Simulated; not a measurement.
# How the atoms sit in AlP₃O₉

AlP₃O₉ in the monoclinic space group P2₁/c, with a = 6.124 Å, b = 15.173 Å, c = 8.242 Å and β = 105.1°. This is the relaxed structure, by PBEsol.

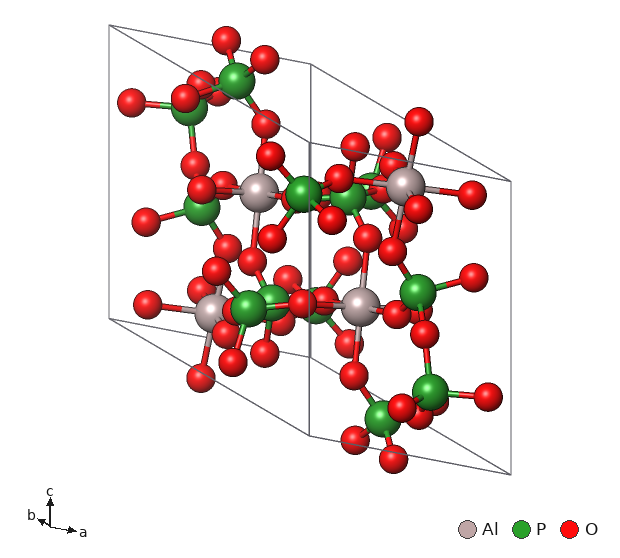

The frame is the conventional cell. Atoms beyond the cell are drawn where they complete the neighbours of those inside.

Around each Al lie six O, at the corners of an octahedron, 1.86–1.90 Å away. Around each P lie four O, at the corners of a distorted tetrahedron, 1.49–1.61 Å away. No two AlO₆ octahedra have an atom in common. The PO₄ tetrahedra share corners with one another. The bonds link all atoms into one three-dimensional net.

With 4 formula units in a cell of 739.4 Å³ the density is 2.37 g/cm³.

Measured cost: 8.1 min on 4 threads of Intel Xeon Platinum 8259CL at 2.50GHz (Skylake/Cascade Lake), shared host (cell relaxation, PBEsol, AlP3O9, 52 atoms, k-mesh 5×2×4, cutoff 420 eV).
